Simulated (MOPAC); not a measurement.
# C5H5N (pyridine): PM6-D3H4

Aim: a geometry optimisation of C5H5N (pyridine). 

The calculation is run with MOPAC 23.2.5.

3 further runs of the same task are left out: 3 set aside as unsound or not needed.

**Measured values to compare with.**

From NIST CCCBDB, for the gas: dipole moment 2.19 D.

From CRC Handbook of Chemistry and Physics, for the gas at 298.15 K: heat of formation 33.6 kcal/mol.

The runs below are set against these values where they give the same quantity.

## (1) Starting point

C5H5N: 11 atoms, total charge 0, spin state singlet. As SMILES, `c1ccncc1`. All atoms were displaced at random from a relaxed shape. The run starts from this shape.

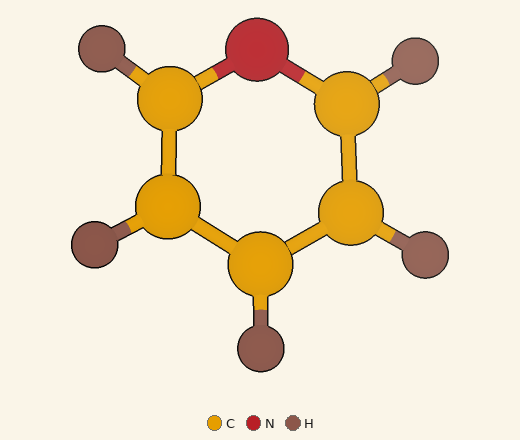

Viewed from a chosen angle; carbon amber, nitrogen red, hydrogen brown.

## (2) A structure relaxation at PM6-D3H4

Input file mol.mop:

```
DISP GNORM=0.01 MULLIK CYCLES=300 PRECISE PM6-D3H4 AUX(PRECISION=6) THREADS=1
job C5H5N
c1ccncc1
C     -0.659883    -0.756203    -0.620503
C     -0.409178    -0.973733     0.724549
C      0.353623    -0.046299     1.412798
N      0.878107     1.005362     0.823069
C      0.661858     1.213084    -0.473691
C     -0.114586     0.342732    -1.227958
H     -1.269080    -1.449029    -1.176083
H     -0.838806    -1.818139     1.242368
H      0.593042    -0.144219     2.450833
H      1.089243     2.093580    -0.905137
H     -0.271442     0.536626    -2.283708
```

Command:

```bash
$ mopac mol.mop
```

mol.out:

```text
MOPAC v23.2.5
PM6-D3H4 CALCULATION RESULTS
[...]
 *  GNORM      - EXIT WHEN GRADIENT NORM DROPS BELOW 0.010
[...]
           Empirical Formula: C5 H5 N  =    11 atoms
      MOLECULAR POINT GROUP   :   Cs
[...]
 CYCLE:     1 TIME:   0.008 TIME LEFT:  2.00D  GRAD.:   105.609 HEAT:  37.83922
[...]
 CYCLE:    39 TIME:   0.008 TIME LEFT:  2.00D  GRAD.:     0.008 HEAT:  33.32548
[...]
     SCF FIELD WAS ACHIEVED
[...]
                              SUM =         33.32548 KCAL/MOL = FINAL HEAT OF FORMATION
          TOTAL ENERGY            =       -858.97218 EV
          ELECTRONIC ENERGY       =      -3326.02621 EV
          CORE-CORE REPULSION     =       2467.05403 EV
          COSMO AREA              =        115.42 SQUARE ANGSTROMS
          COSMO VOLUME            =        103.39 CUBIC ANGSTROMS
          GRADIENT NORM           =          0.00780          =       0.00235 PER ATOM
          IONIZATION POTENTIAL    =         10.100709 EV
          HOMO LUMO ENERGIES (EV) =        -10.101 -0.154
          NO. OF FILLED LEVELS    =         15
          MOLECULAR WEIGHT        =         79.1012         POINT GROUP:  Cs
[...]
                             CARTESIAN COORDINATES
   1    C       -0.668373391    -0.774048031    -0.625710320
   2    C       -0.429463979    -0.985600008     0.735361653
   3    C        0.361766256    -0.056613900     1.431698583
   4    N        0.903801797     1.038061449     0.837150274
   5    C        0.662812011     1.230254762    -0.485948222
   6    C       -0.117464725     0.347917284    -1.251844085
   7    H       -1.278292899    -1.477025137    -1.193194639
   8    H       -0.845430848    -1.849473634     1.247655532
   9    H        0.578772358    -0.176781887     2.499496115
  10    H        1.117017438     2.124108962    -0.929173471
  11    H       -0.287024135     0.537093183    -2.308830300
           Empirical Formula: C5 H5 N  =    11 atoms
[...]
              NET ATOMIC CHARGES AND DIPOLE CONTRIBUTIONS
  ATOM NO.   TYPE          CHARGE      No. of ELECS.   s-Pop       p-Pop
    1          C          -0.048510        4.0485     1.10724     2.94127
    2          C          -0.258704        4.2587     1.11504     3.14367
    3          C           0.034089        3.9659     1.11620     2.84971
    4          N          -0.306537        5.3065     1.71062     3.59592
    5          C           0.034088        3.9659     1.11620     2.84971
    6          C          -0.258702        4.2587     1.11504     3.14366
    7          H           0.146629        0.8534     0.85337
    8          H           0.165388        0.8346     0.83461
    9          H           0.163435        0.8366     0.83656
   10          H           0.163435        0.8366     0.83656
   11          H           0.165388        0.8346     0.83461
 DIPOLE           X         Y         Z       TOTAL
 POINT-CHG.    -0.796    -0.918    -0.741     1.423
 HYBRID        -0.519    -0.599    -0.483     0.928
 SUM           -1.316    -1.516    -1.224     2.351
[...]
 * JOB ENDED NORMALLY *
[...]
```

Wall time 0.12 s (1 thread of Arm Neoverse V1, shared host).

Steps, from the record of the run:

```
step  energy from the first frame kept (eV)  largest force (eV/Å)
   0                                 0.0000                2.9553
   2                                -0.1369                1.2100
   4                                -0.1886                0.4182
   6                                -0.1939                0.1766
   8                                -0.1947                0.1625
  10                                -0.1953                0.0845
  12                                -0.1954                0.1045
  14                                -0.1956                0.0221
  16                                -0.1956                0.0096
  18                                -0.1957                0.0187
  20                                -0.1957                0.0072
  22                                -0.1957                0.0057
  24                                -0.1957                0.0043
  26                                -0.1957                0.0030
  28                                -0.1957                0.0017
  30                                -0.1957                0.0009
  32                                -0.1957                0.0009
  34                                -0.1957                0.0006
  36                                -0.1957                0.0005
  38                                -0.1957                0.0002
```

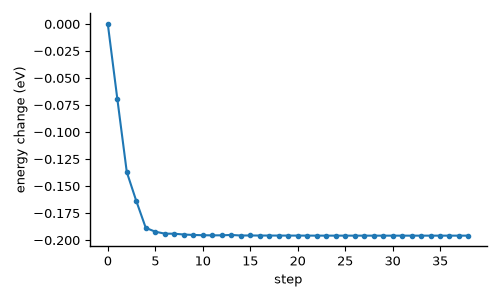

Energy along the run.

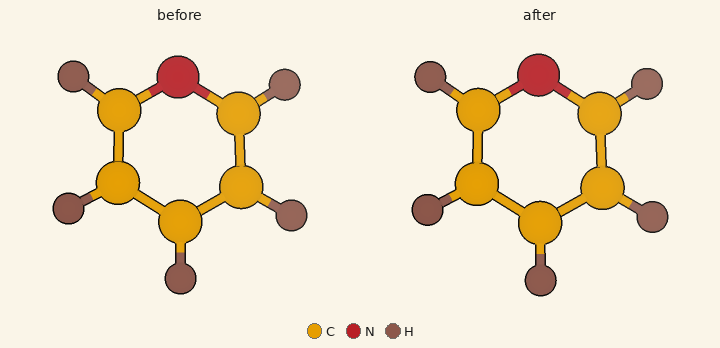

Before and after, at one scale.

After the run. Bond lengths: C1–C2 1.398 Å, C2–C3 1.405 Å, C3–N4 1.359 Å, N4–C5 1.359 Å, C1–C6 1.398 Å, C5–C6 1.405 Å, C1–H7 1.090 Å, C2–H8 1.087 Å, C3–H9 1.096 Å, C5–H10 1.096 Å, C6–H11 1.087 Å. Some angles: C1–C2–C3 118.6°, C2–C1–C6 119.4°, C2–C3–N4 122.7°, C3–N4–C5 118.0°, N4–C5–C6 122.7°, C1–C6–C5 118.6°, C1–C2–H8 120.9°, C3–C2–H8 120.5°, C2–C1–H7 120.3°, C6–C1–H7 120.3°.

## (3) Summary of results

At PM6-D3H4:

```
               quantity          value
total energy at the end   -31.56665 Eh
          dipole moment         2.35 D
            HOMO energy      -10.10 eV
            LUMO energy       -0.15 eV
          HOMO–LUMO gap        9.95 eV
      dispersion energy   -3.53 kJ/mol
      heat of formation  33.3 kcal/mol
```

At the final geometry: Bond lengths: C1–C2 1.398 Å, C2–C3 1.405 Å, C3–N4 1.359 Å, N4–C5 1.359 Å, C1–C6 1.398 Å, C5–C6 1.405 Å, C1–H7 1.090 Å, C2–H8 1.087 Å, C3–H9 1.096 Å, C5–H10 1.096 Å, C6–H11 1.087 Å. Some angles: C1–C2–C3 118.6°, C2–C1–C6 119.4°, C2–C3–N4 122.7°, C3–N4–C5 118.0°, N4–C5–C6 122.7°, C1–C6–C5 118.6°, C1–C2–H8 120.9°, C3–C2–H8 120.5°, C2–C1–H7 120.3°, C6–C1–H7 120.3°. The optimisation took 38 steps and changed the energy by -0.196 eV. Mulliken charges run from -0.39 on N4 to +0.22 on H8. The measured dipole moment is 2.19 D (NIST CCCBDB); the computed value is 0.16 D (7 %) too high. The measured heat of formation at 298 K is 33.6 kcal/mol (CRC Handbook of Chemistry and Physics); the method is off by -0.2 kcal/mol.
